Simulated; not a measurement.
# AlF₃ (singlet): one geometry, many settings

Aim: run AlF₃ (singlet) at one geometry under a spread of methods and options, and see what each costs and gives.

Program: an electronic-structure code, Gaussian basis. Level of theory: the settings change from run to run. These are calculated values, not measurements.

9 further runs of the same task are left out: 5 that didn't finish, 4 set aside as unsound or not needed.

### 1 The system

The geometry is a PBE0/def2-TZVP stationary point (not a proven minimum).

4 atoms, charge 0, spin multiplicity 1.

Atoms are counted from 1 here; the program's logs count them from 0.

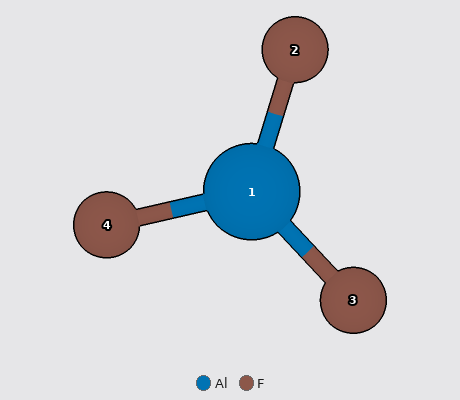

The structure; aluminium blue, fluorine brown; atoms are numbered from 1 in the order of the file.

As a file:

```xyz
4
AlF3
Al    0.00000    0.00000    0.00000
F     1.62900    0.01270   -0.00013
F    -0.82550    1.40440   -0.00253
F    -0.80350   -1.41710    0.00267
```

### 2 MP2 on RHF/cc-pVDZ

File in.yaml:

```yaml
crystal:
  periodic: [false, false, false]
  atoms:
    - {symbol: Al, position_ang: [0.000000, 0.000000, 0.000000]}
    - {symbol: F, position_ang: [1.628998, 0.012702, -0.000133]}
    - {symbol: F, position_ang: [-0.825499, 1.404401, -0.002533]}
    - {symbol: F, position_ang: [-0.803499, -1.417102, 0.002667]}
basis:
  gaussian: {orbitals: cc-pVDZ}
magnetization: {spin_polarized: false}
correlation: {method: mp2, electrons: valence}
output: {forces: true}
```

Run with:

```bash
dft run in.yaml --threads 1 --pin off --events-out ev --progress --plain --max-ram 2393MiB
```

The log of the run:

```text
Functional definition: HF
  name "HF"
  cite "Fock, Z. Phys. 61, 126 (1930) doi:10.1007/BF01340294"
  parent pbe
  exchange = exact_x
  correlation = 0
566 factors; integrals over basis functions are off by at most 4.1e-4 eV
mean field evaluation 1: about -14703.1885 eV, gradient 4.4e1 eV
mean field evaluation 2: about -14703.2955 eV, gradient 4.4e1 eV
mean field evaluation 4: about -14706.4713 eV, gradient 1.2e0 eV
mean field evaluation 8: about -14706.5191 eV, gradient 2.9e-1 eV
mean field evaluation 16: about -14706.5197 eV, gradient 9.2e-7 eV
mean field -14706.51973514 eV, -540.4546318294 hartree, gradient 9.2e-7 eV, S^2 0.000000; 0 other end points of the search recorded, 0 dependent functions left out
8 core orbitals not correlated: weight in the atoms' cores, before any rotation towards them, 1.000 or more for the frozen orbitals, at most 0.000 for the correlated occupied ones
reference -14706.51973514 eV, -540.4546318294 hartree; 12, 12 occupied and 40, 40 virtual orbitals, 566 factors
second order -16.91814450 eV of doubles, -0.00000000 eV of singles
the calculation of the forces begins
Total energy: -14723.43787964 eV, -541.0763621721 hartree
Atom 0 at     0.000000     0.000000     0.000000 Å, force    -0.000007    -0.000000     0.000000 eV/Å
Atom 1 at     1.628998     0.012702    -0.000133 Å, force     1.802216     0.014052    -0.000148 eV/Å
Atom 2 at    -0.825499     1.404401    -0.002533 Å, force    -0.913274     1.553729    -0.002803 eV/Å
Atom 3 at    -0.803499    -1.417102     0.002667 Å, force    -0.888934    -1.567781     0.002950 eV/Å
Dipole moment:    -0.000000    -0.000000     0.000000 e Å
```

It took 0.87 s on 1 thread of Arm Neoverse V1, shared host.

### 3 CCSDTQ/STO-3G

in.yaml, as its differences from that of step 2:

```diff
@@ -8,5 +8,6 @@
 basis:
-  gaussian: {orbitals: cc-pVDZ}
+  gaussian: {orbitals: STO-3G, point_charges: [{charge: -0.50, position_ang: [5.259, -0.112, 0.457]}]}
 magnetization: {spin_polarized: false}
-correlation: {method: mp2, electrons: valence}
-output: {forces: true}
+hamiltonian: {xc: {name: PBE}}
+correlation: {method: ccsdtq, electrons: valence}
+accuracy: high
```

Launched as before.

The log of the run:

```text
Functional definition: PBE
  name "PBE"
  cite "Perdew, Burke & Ernzerhof, Phys. Rev. Lett. 77, 3865 (1996) doi:10.1103/PhysRevLett.77.3865"
  parent pbe
  parameter kappa = 0.804
  parameter beta = 0.06672455060314922
  exchange = pbe_x(kappa = kappa, mu = beta*pi^2/3)
  correlation = pbe_c(beta = beta)
450 factors; integrals over basis functions are off by at most 2.8e-8 eV
mean field evaluation 1: about -14537.2259 eV, gradient 2.9e1 eV
mean field evaluation 2: about -14537.2056 eV, gradient 2.8e1 eV
mean field evaluation 4: about -14540.4163 eV, gradient 7.5e-1 eV
mean field evaluation 8: about -14540.4170 eV, gradient 1.9e-2 eV
mean field evaluation 16: about -14540.4170 eV, gradient 1.4e-8 eV
mean field -14540.41700398 eV, -534.3504690475 hartree, gradient 1.4e-8 eV, S^2 0.000000; 0 other end points of the search recorded, 0 dependent functions left out
8 core orbitals not correlated: weight in the atoms' cores, before any rotation towards them, 1.000 or more for the frozen orbitals, at most 0.000 for the correlated occupied ones
reference -14508.70067516 eV, -533.1849154617 hartree; 12, 12 occupied and 4, 4 virtual orbitals, 450 factors
second order -3.01474628 eV of doubles, -1.48934095 eV of singles
cycle   1  -3.08700445 eV  change     1.2e0 eV  update   1.6e-1
cycle   2  -3.83117020 eV  change   -7.4e-1 eV  update   1.1e-1
cycle   3  -3.90766495 eV  change   -7.6e-2 eV  update   2.1e-2
cycle   4  -3.97889693 eV  change   -7.1e-2 eV  update   2.2e-2
cycle   5  -3.97891298 eV  change   -1.6e-5 eV  update   5.5e-3
cycle   6  -3.97404664 eV  change    4.9e-3 eV  update   2.7e-3
cycle   7  -3.97606438 eV  change   -2.0e-3 eV  update   1.5e-3
cycle   8  -3.97674468 eV  change   -6.8e-4 eV  update   3.4e-4
cycle   9  -3.97660827 eV  change    1.4e-4 eV  update   1.5e-4
cycle  10  -3.97656582 eV  change    4.2e-5 eV  update   8.2e-5
cycle  11  -3.97668939 eV  change   -1.2e-4 eV  update   3.6e-5
cycle  12  -3.97670592 eV  change   -1.7e-5 eV  update   1.8e-5
cycle  13  -3.97671352 eV  change   -7.6e-6 eV  update   8.9e-6
cycle  14  -3.97671936 eV  change   -5.8e-6 eV  update   2.5e-6
cycle  15  -3.97671618 eV  change    3.2e-6 eV  update   1.7e-6
cycle  16  -3.97671487 eV  change    1.3e-6 eV  update   6.9e-7
cycle  17  -3.97671433 eV  change    5.5e-7 eV  update   4.2e-7
cycle  18  -3.97671425 eV  change    7.9e-8 eV  update   2.1e-7
cycle  19  -3.97671430 eV  change   -5.6e-8 eV  update   7.1e-8
cycle  20  -3.97671425 eV  change    5.7e-8 eV  update   3.5e-8
cycle  21  -3.97671430 eV  change   -4.8e-8 eV  update   3.1e-8
cycle  22  -3.97671431 eV  change   -1.2e-8 eV  update   1.3e-8
cycle  23  -3.97671431 eV  change   -1.8e-9 eV  update   7.7e-9
cycle  24  -3.97671431 eV  change   -2.3e-9 eV  update   3.7e-9
cycle  25  -3.97671431 eV  change  -9.9e-10 eV  update   1.8e-9
Total energy: -14512.67738948 eV, -533.3310570172 hartree
```

Wall time 22 s (1 thread of Arm Neoverse V1, shared host).

From the report: correlation -3.9767 eV; T1 0.025; largest double amplitude 0.05. The orbitals are Kohn-Sham ones, so correlation energy and T1 don't compare with those on Hartree-Fock orbitals.

### 4 CCSD(T) on RHF/cc-pVDZ

File in.yaml:

```yaml
crystal:
  periodic: [false, false, false]
  atoms:
    - {symbol: Al, position_ang: [0.000000, 0.000000, 0.000000]}
    - {symbol: F, position_ang: [1.628998, 0.012702, -0.000133]}
    - {symbol: F, position_ang: [-0.825499, 1.404401, -0.002533]}
    - {symbol: F, position_ang: [-0.803499, -1.417102, 0.002667]}
basis:
  gaussian: {orbitals: cc-pVDZ}
magnetization: {spin_polarized: false}
correlation: {method: ccsd_t, electrons: all}
scf: {lower_state_search: full}
output: {forces: true}
```

Same command.

The log of the run:

```text
Functional definition: HF
  name "HF"
  cite "Fock, Z. Phys. 61, 126 (1930) doi:10.1007/BF01340294"
  parent pbe
  exchange = exact_x
  correlation = 0
566 factors; integrals over basis functions are off by at most 4.1e-4 eV
mean field evaluation 1: about -14703.1885 eV, gradient 4.4e1 eV
mean field evaluation 2: about -14703.2955 eV, gradient 4.4e1 eV
mean field evaluation 4: about -14706.4713 eV, gradient 1.2e0 eV
mean field evaluation 8: about -14706.5191 eV, gradient 2.9e-1 eV
mean field evaluation 16: about -14703.1889 eV, gradient 4.4e1 eV
mean field -14706.51973514 eV, -540.4546318294 hartree, gradient 9.2e-7 eV, S^2 0.000000; 0 other end points of the search recorded, 0 dependent functions left out
reference -14706.51973514 eV, -540.4546318294 hartree; 20, 20 occupied and 40, 40 virtual orbitals, 566 factors
second order -17.24359924 eV of doubles, -0.00000000 eV of singles
cycle   1  -16.89392554 eV  change    3.5e-1 eV  update   9.5e-2
cycle   2  -17.21282498 eV  change   -3.2e-1 eV  update   2.7e-2
cycle   3  -17.30550371 eV  change   -9.3e-2 eV  update   1.4e-2
cycle   4  -17.29767004 eV  change    7.8e-3 eV  update   2.5e-3
cycle   5  -17.29319627 eV  change    4.5e-3 eV  update   9.2e-4
cycle   6  -17.29340972 eV  change   -2.1e-4 eV  update   2.6e-4
cycle   7  -17.29343940 eV  change   -3.0e-5 eV  update   6.9e-5
cycle   8  -17.29338600 eV  change    5.3e-5 eV  update   2.0e-5
cycle   9  -17.29338372 eV  change    2.3e-6 eV  update   5.4e-6
perturbative correction -0.24585958 eV, -0.0090351729 hartree
the calculation of the forces begins
Total energy: -14724.05897844 eV, -541.0991871321 hartree
Atom 0 at     0.000000     0.000000     0.000000 Å, force    -0.000007    -0.000000    -0.000000 eV/Å
Atom 1 at     1.628998     0.012702    -0.000133 Å, force     1.779239     0.013873    -0.000146 eV/Å
Atom 2 at    -0.825499     1.404401    -0.002533 Å, force    -0.901630     1.533920    -0.002767 eV/Å
Atom 3 at    -0.803499    -1.417102     0.002667 Å, force    -0.877601    -1.547793     0.002913 eV/Å
Dipole moment:    -0.000000     0.000000    -0.000000 e Å
```

It took 19 s on 1 thread of Arm Neoverse V1, shared host.

From the report: correlation -17.5392 eV; T1 0.011; largest double amplitude 0.02.

### 5 All runs side by side

Where basis and cores are those of an earlier RCCSDT(Q)/cc-pVDZ run (-14723.8004 eV), and the state is the same kind, the miss against it is given.

| level | correlated | functions | energy (eV) | from RCCSDT(Q) (meV) | time |
| --- | --- | --- | --- | --- | --- |
| MP2 on RHF/cc-pVDZ | valence | 60 | -14723.4379 | 362.5 | 0.87 s |
| CCSDTQ/STO-3G (beside a point charge, on PBE orbitals) | valence | 24 | -14512.6774 |  | 22 s |
| CCSD(T) on RHF/cc-pVDZ | all | 60 | -14724.0590 |  | 19 s |

### 6 Summary of results

```
quantity                                                         value
    runs                                                             3
quickest                                    MP2 on RHF/cc-pVDZ, 0.87 s
 slowest  CCSDTQ/STO-3G (beside a point charge, on PBE orbitals), 22 s
```

Total energies in different bases, with other cores or another treatment of relativity can't be set against each other. CCSDTQ/STO-3G (beside a point charge, on PBE orbitals) took 25 times as long as MP2 on RHF/cc-pVDZ; the jobs differ in more than the method.
